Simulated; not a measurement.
**Run report: AlN, single-point calculation**

- system: AlN (16 atoms in the cell)
- method: DFT, r2SCAN, plane waves, PAW, no spin polarisation

The structure derives from an entry of the Crystallography Open Database. Figures and captions count atoms from 1; the log counts them from 0 in places.

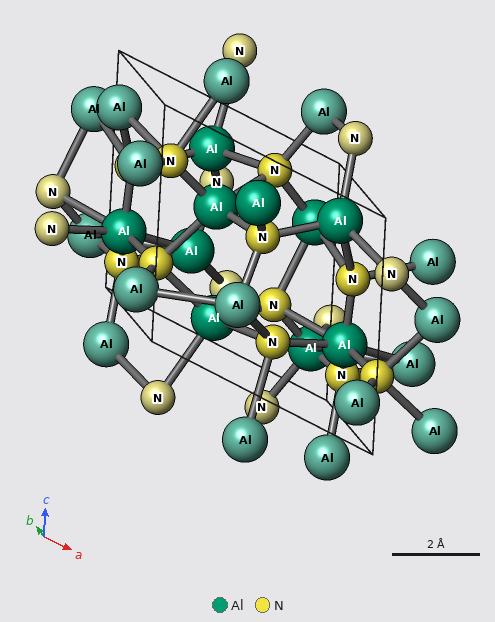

**Figure 1.** The structure as given in the input (ball-and-stick view of the cell of the calculation, seen slightly off an axis; neighbours outside the cell are drawn fainter).

The input
```yaml
crystal:
  lattice:
    - [1.5533326731, -2.6904511108, 4.9784048411]
    - [1.5533326731, -2.6904511108, -4.9784048411]
    - [3.1066653462, 5.3809022217, 0.0]
  atoms:
    - { symbol: Al, position: [0.3491020991, 0.3804994601, 0.1797542272] }
    - { symbol: Al, position: [0.8797445002, 0.8210753093, 0.2036629079] }
    - { symbol: Al, position: [0.3220051444, 0.3243557328, 0.6495144475] }
    - { symbol: Al, position: [0.878852165, 0.8788904976, 0.7217444642] }
    - { symbol: Al, position: [0.9624929591, 0.5257837088, 0.3269642667] }
    - { symbol: Al, position: [0.3496676675, 0.9125456902, 0.3420168195] }
    - { symbol: Al, position: [0.8844026817, 0.393074347, 0.8430943403] }
    - { symbol: Al, position: [0.4209949502, 0.939905711, 0.8009902587] }
    - { symbol: "N", position: [0.574627395, 0.1910522403, 0.2295955488] }
    - { symbol: "N", position: [-0.016186171, 0.6314272809, 0.1836107396] }
    - { symbol: "N", position: [0.4940811015, 0.1418612915, 0.6469437484] }
    - { symbol: "N", position: [-0.0083599281, 0.561014623, 0.6093251745] }
    - { symbol: "N", position: [0.0440919373, 0.2078055035, 0.3045473294] }
    - { symbol: "N", position: [0.6744449181, 0.6747865253, 0.3230496826] }
    - { symbol: "N", position: [0.0741151946, 0.157011599, 0.76301832] }
    - { symbol: "N", position: [0.6559233853, 0.7189104797, 0.8721677249] }
basis:
  ecutwfc: 500
kpoints:
  mp_grid: { grid: [6, 6, 6] }
hamiltonian:
  xc: r2scan
scf:
  occupations: { method: tetrahedron }
output:
  forces: true
  eigenvalues: true
  stress: true
```

Machine: 2 threads of Intel Xeon (Sapphire Rapids), 32 GiB of memory available, shared host.

Launched with:
```bash
dft run input.yaml --threads 2 --pin off --max-ram 5120MiB --backend cpu --events-out ev --progress --plain --runs-dir out
```

Log
```
Warning: output.forces, output.stress, relax.cell or npt_langevin: where a Kohn–Sham band that disperses or a degenerate level is filled in part under the method tetrahedron, the forces or the stress that this run publishes need not agree with its energy (scf.occupations.method in the input reference, under Limitations); prefer a smearing scheme for the forces or the stress
Engine: dft, x86_64-unknown-linux-gnu
Pseudopotentials: kind: paw
Pseudopotential: Al, paw, valence charge 3, recommended cutoff 500 eV (meta_gga), Al.paw
Pseudopotential: N, paw, valence charge 5, recommended cutoff 500 eV (meta_gga), N.paw
Functional definition: r2SCAN
  parameter k0 = 0.174
  parameter k1 = 0.065
  parameter a1 = 4.9479
  exchange = r2scan_x(k0 = k0, k1 = k1, a1 = a1)
  correlation = r2scan_c
Crystal: 16 atoms, lattice volume = 166.445 Å³
Basis set: ecut = 500 eV, 4247 PW (Γ), exchange–correlation on 180×180×192 points (64 copies of the dense FFT grid, shifted against one another)
Bands: 48, of which v1, the nominal top of the filled ones, is band 32 counted from 1 (31 counted from 0)
Symmetry: 1 space group operations
Space group: P1 (ITA 1), of the structure as read, at distance tolerance 5.5e-5 Å
k-points: 112 of 216 (time reversal used)
Non-local potential: Al, projectors of the file, l = 0: 2, l = 1: 2, l = 2: 1
Non-local potential: N, projectors of the file, l = 0: 2, l = 1: 2, l = 2: 1
PAW form: soft (Blöchl's): semilocal exchange-correlation on the pseudo side does not see the compensation charge
PAW frozen core: Al, regenerated for the run's functional (the file was generated under x = pbe(κ = 0.804, μ = 0.2195149727645171), c = pbe(β = 0.06672455060314922))
PAW frozen core: N, regenerated for the run's functional (the file was generated under x = pbe(κ = 0.804, μ = 0.2195149727645171), c = pbe(β = 0.06672455060314922))
PAW one-centre angular grid: Al, 302 points (default); XC on 160 Gauss nodes
PAW one-centre angular grid: N, 302 points (default); XC on 160 Gauss nodes
Initial density: superposition of atomic densities (neutral atoms: chi_scale 0, normalization atom), corrected by the library's trained network
Initial wavefunctions: pseudopotential atomic-orbital guess
Functional: x = r2scan, c = r2scan; τ floored in thin density (d = 2e-4 eV/Å³)
SCF iter   1: F=—  HF=-7393.808890 eV  |F-HF|=—  |Δ(HF+E_count)|=         —  Δρ=1.57e-2  dr2=8.21e-1  dr2_τ=1.90e0  ethr=1.77e-3  ⟨swp⟩=7.5  Hψ=29166  notcnv=0  defer=334
preconditioner: auto → Resta (q_TF=auto, 2.327 Å⁻¹)  ε∞=4.1  [insulator: Δε(μ)=0.722 eV  Ē_g=12.987 eV  n_scr=34 (ndim 8)  ℏωp=23.0 eV  f_vac=0.000  ε∞_Penn≈4.1]
SCF iter   2: F=—  HF=-7394.183523 eV  |F-HF|=—  |Δ(HF+E_count)|=   3.75e-1  Δρ=9.22e-3  dr2=1.17e-1  dr2_τ=2.48e-2  ethr=1.28e-3  ⟨swp⟩=2.0  Hψ=9666  notcnv=0  defer=1198
SCF iter   3: F=—  HF=-7394.169320 eV  |F-HF|=—  |Δ(HF+E_count)|=   1.42e-2  Δρ=4.15e-3  dr2=3.60e-2  dr2_τ=2.30e-3  ethr=1.83e-4  ⟨swp⟩=2.0  Hψ=7572  notcnv=0  defer=1198
SCF iter   4: F=—  HF=-7394.164577 eV  |F-HF|=—  |Δ(HF+E_count)|=   4.74e-3  Δρ=1.68e-3  dr2=5.50e-3  dr2_τ=1.01e-3  ethr=5.62e-5  ⟨swp⟩=2.8  Hψ=8348  notcnv=0  defer=1198
SCF iter   5: F=—  HF=-7394.163799 eV  |F-HF|=—  |Δ(HF+E_count)|=   7.79e-4  Δρ=4.61e-4  dr2=3.32e-4  dr2_τ=3.87e-5  ethr=8.59e-6  ⟨swp⟩=2.3  Hψ=7606  notcnv=0  defer=1198
SCF iter   6: F=—  HF=-7394.163891 eV  |F-HF|=—  |Δ(HF+E_count)|=   9.18e-5  Δρ=2.03e-4  dr2=7.26e-5  dr2_τ=1.06e-5  ethr=5.19e-7  ⟨swp⟩=2.9  Hψ=7865  notcnv=0  defer=1198
SCF iter   7: F=—  HF=-7394.163868 eV  |F-HF|=—  |Δ(HF+E_count)|=   2.25e-5  Δρ=7.25e-5  dr2=8.85e-6  dr2_τ=1.81e-6  ethr=1.13e-7  ⟨swp⟩=3.0  Hψ=9497  notcnv=0  defer=1198
SCF iter   8: F=—  HF=-7394.163870 eV  |F-HF|=—  |Δ(HF+E_count)|=   1.54e-6  Δρ=1.87e-5  dr2=6.28e-7  dr2_τ=3.96e-8  ethr=1.38e-8  ⟨swp⟩=2.0  Hψ=7461  notcnv=0  defer=1198
SCF iter   9: F=—  HF=-7394.163870 eV  |F-HF|=—  |Δ(HF+E_count)|=   4.55e-7  Δρ=1.17e-5  dr2=2.54e-7  dr2_τ=3.72e-8  ethr=1.56e-10  ⟨swp⟩=11.1  Hψ=29681  notcnv=0
SCF iter  10: F=-7394.163870 eV  HF=-7394.163870 eV  |F-HF|=2.92e-9  |Δ(HF+E_count)|=   2.55e-8  Δρ=2.45e-6  dr2=8.42e-9  dr2_τ=9.88e-10  ethr=1.56e-10  ⟨swp⟩=3.1  Hψ=20647  notcnv=0
SCF 1 converged in 10 iterations: F = -7394.163870 eV  dr2 = 8.42e-9
  greatest PAW one-centre occupation: 0.936 electrons in one spin orbital (limit 2), on the Al atom at site 4 (counted from 0), in its partial waves of l = 2
```

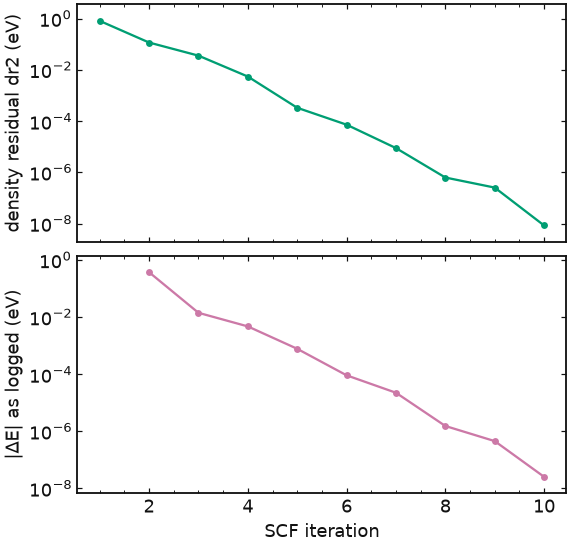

**Figure 2.** Convergence of the self-consistent field: density residual dr2 and size of the energy change against the SCF iteration. The residual falls at every step.

```
SCF converged after 10 iterations
Stability not checked: this state was not tested for a lower state beside it, because cold or Methfessel-Paxton smearing, or corrected tetrahedra, fill the levels in a way that the test cannot read (fill_not_monotonic; see scf.lower_state_search)
Free energy (F): -7394.163870 eV
Harris-Foulkes:  -7394.163870 eV  (|F-HF|=2.92e-9)
Internal energy: -7394.163870 eV  (E = F + TS)
E sigma→0 (E₀):  -7394.163870 eV
Fermi energy:    9.023616 eV
--- Per-component energies (eV) ---
  E_band       = 86.625695
  E_kinetic    = 1311.784296
  E_local      = -2044.418922  (includes V_loc(G=0)·N_el)
  E_nonlocal   = 459.460913
  E_hartree    = 730.757236
  E_xc         = -793.245112
  E_vxc        = -957.410234  (∫ρ·V_xc dr)
  E_paw        = -4828.125946  (= ΣΔE_a)
  E_vpaw       = -196.450455  (= ΣTr[D̂ρ^β])
  E_aug_tail   = 0.000141  (compensation charges beyond the density's cutoff)
  E_vtau       = 52.145225  (kinetic-family band-sum trace: ∫τ·v_τ [+ j·A + Jᵃ·Aᵃ] dr)
  E_ewald      = -2229.659096
  E_core_change = -0.717381  (= ΣΔE_core)
  E_smearing   = -0.000000  (= −TS)
  E_closure    = 0.000000  (closes the sum)
  Σ components = -7394.163870   (vs F -7394.163870, Δ=0.00e0)
--- Forces (eV/Å), atoms counted from 1 ---
  atom   1  Al    -3.18738431     3.46422731     3.50998579
  atom   2  Al    -0.79063678    -7.14650823   -19.38606440
  atom   3  Al     0.97669848    -2.17134860    -4.76358109
  atom   4  Al   -15.55239487    14.90720438     8.13616721
  atom   5  Al     5.52757815    59.66379345    22.54151476
  atom   6  Al     0.95076460    -9.40340182     2.93734795
  atom   7  Al    -1.02190628    -4.95340896     0.29974274
  atom   8  Al     1.26001662     8.74199406     2.68657709
  atom   9  N     -5.87526530     0.60012329    -0.98905887
  atom  10  N    -12.52900439   -55.41292564    -3.26959216
  atom  11  N      2.38025504    -0.38641091     1.54249868
  atom  12  N      8.83222125     3.27969097    -1.25000513
  atom  13  N      2.99643121    -3.16176612     3.05302767
  atom  14  N      3.13084916     5.39161390    -5.31467707
  atom  15  N     15.70338751   -11.90726464    -8.27398176
  atom  16  N     -2.80158572    -1.50561338    -1.45991247
  max |Σ_I F_I| component: 2.44e-5 eV/Å
--- Stress (GPa, compression-positive) ---
       23.714629      -1.077254      -2.328434
       -1.077409      87.923163      27.159690
       -2.328562      27.159813      37.082313
  P = ⅓ Tr σ = 49.5734 GPa (495.734 kbar)
--- Band table (eV; the first three rows and the last of 112) ---
  k-point 0: bands = ["-11.4476", "-9.6735", "-7.9934", "-6.8759", "-6.1582", "-5.9807", "-5.6142", "-4.4385", "-1.5193", "-0.7425", "0.2967", "0.7213", "1.4252", "2.0195", "2.2602", "2.4188", "3.3380", "4.1591", "4.5238", "4.5275", "5.1573", "5.3632", "5.5678", "5.8563", "6.1241", "6.3050", "6.5363", "7.3411", "7.6093", "7.7957", "8.6165", "8.9239", "9.4035", "10.4001", "10.8345", "11.9904", "12.5962", "12.8983", "13.3246", "13.7641", "14.2941", "14.8409", "15.2981", "15.7377", "16.3317", "16.6654", "17.4882", "17.7550"]
  k-point 1: bands = ["-11.4247", "-9.7080", "-7.9691", "-6.9140", "-6.1985", "-6.0123", "-5.5696", "-4.4558", "-1.3742", "-0.6887", "0.3950", "0.7051", "1.4819", "1.9418", "2.2182", "2.5354", "3.3887", "4.1456", "4.4662", "4.5533", "4.9729", "5.3090", "5.5584", "5.7370", "5.8887", "6.2912", "6.5339", "7.0358", "7.6308", "7.8376", "8.3390", "8.9510", "9.6402", "10.5365", "11.0637", "12.3119", "12.7141", "12.9432", "13.5461", "13.9208", "14.4571", "14.8970", "15.3174", "15.7331", "16.4168", "16.6697", "16.9594", "17.8571"]
  k-point 2: bands = ["-11.3763", "-9.7795", "-7.9140", "-7.0015", "-6.2755", "-6.0457", "-5.5011", "-4.4989", "-1.0091", "-0.5593", "0.5388", "0.6865", "1.3121", "1.7952", "2.3564", "2.8733", "3.6157", "4.1018", "4.3217", "4.6059", "4.6572", "5.0420", "5.2261", "5.6201", "5.8109", "5.9837", "6.3717", "6.6891", "7.5073", "7.9061", "8.1072", "9.0035", "9.9595", "11.0068", "11.5902", "12.5952", "12.9350", "13.3199", "13.8483", "14.2431", "14.5877", "15.0166", "15.1223", "15.7045", "16.3786", "16.5401", "16.9045", "17.7724"]
  k-point 111: bands = ["-11.3095", "-9.7054", "-7.9744", "-7.0726", "-6.6792", "-6.0362", "-5.4316", "-4.7209", "-0.5756", "0.0677", "0.8753", "1.0521", "1.5760", "1.8994", "2.5593", "3.1879", "3.3033", "3.7374", "3.9771", "4.4418", "4.8236", "4.9918", "5.2363", "5.3723", "5.6861", "5.9784", "6.1312", "6.3668", "6.7253", "7.5001", "7.6098", "7.7148", "10.6979", "11.4583", "11.8727", "12.5833", "13.3875", "13.9094", "14.4022", "14.4752", "14.7746", "15.0934", "15.2423", "15.9428", "16.0807", "16.7254", "17.0394", "17.3204"]
```

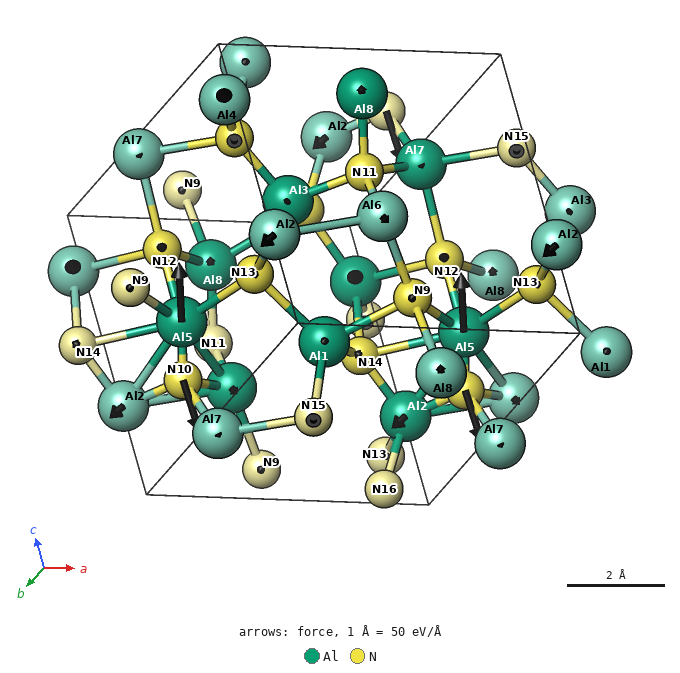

**Figure 3.** Forces on the atoms as black arrows (ball-and-stick view of the cell of the calculation, seen at an oblique angle; neighbours outside the cell are drawn fainter; atoms are numbered from 1 in the order of the input); the smallest are left out. The largest act on Al5 (64.02 eV/Å); N10 (56.91 eV/Å); Al4 (23.03 eV/Å); N15 (21.37 eV/Å), among others. The geometry is not a stationary point of this energy.

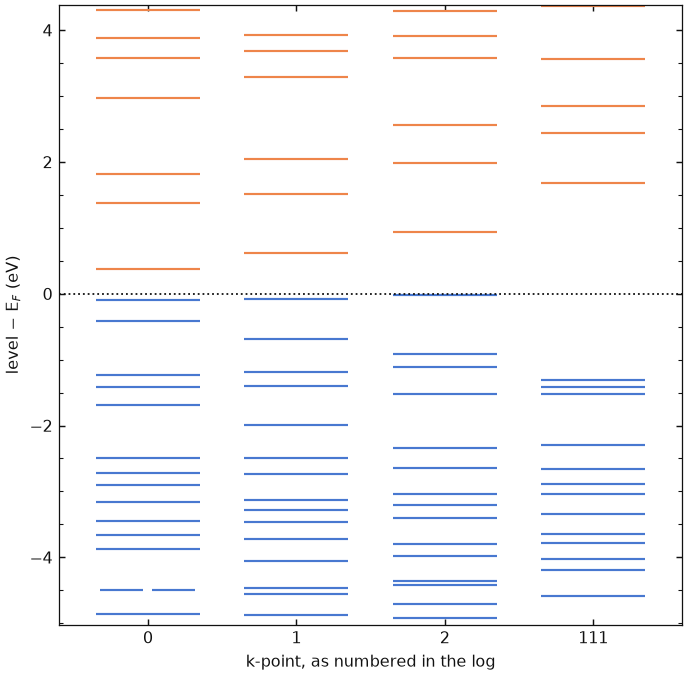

**Figure 4.** Kohn–Sham levels near the Fermi level (dotted) at the few k-points that the log prints; levels within 0.02 eV of each other stand side by side. Among these points the highest filled and lowest empty levels are 0.40 eV apart; the gap on the full mesh, 0.38 eV, has an edge at a point that isn't printed.

Key numbers

- outcome: converged
- space group (tolerance 0.01 Å): P1 (1)
- electrons treated: 64
- free energy: −7394.1639 eV
- Fermi energy: 9.024 eV
- gap on the k-point mesh: 0.38 eV
- pressure: 49.57 GPa
- largest force (length of the vector): 64.019 eV/Å
- wall time: 59 s (CPU time 2 min)
- peak memory: 1.3 GiB

Settings chosen away from the usual ones: scf.occupations.width removed; scf.occupations.method set to tetrahedron (from gaussian).
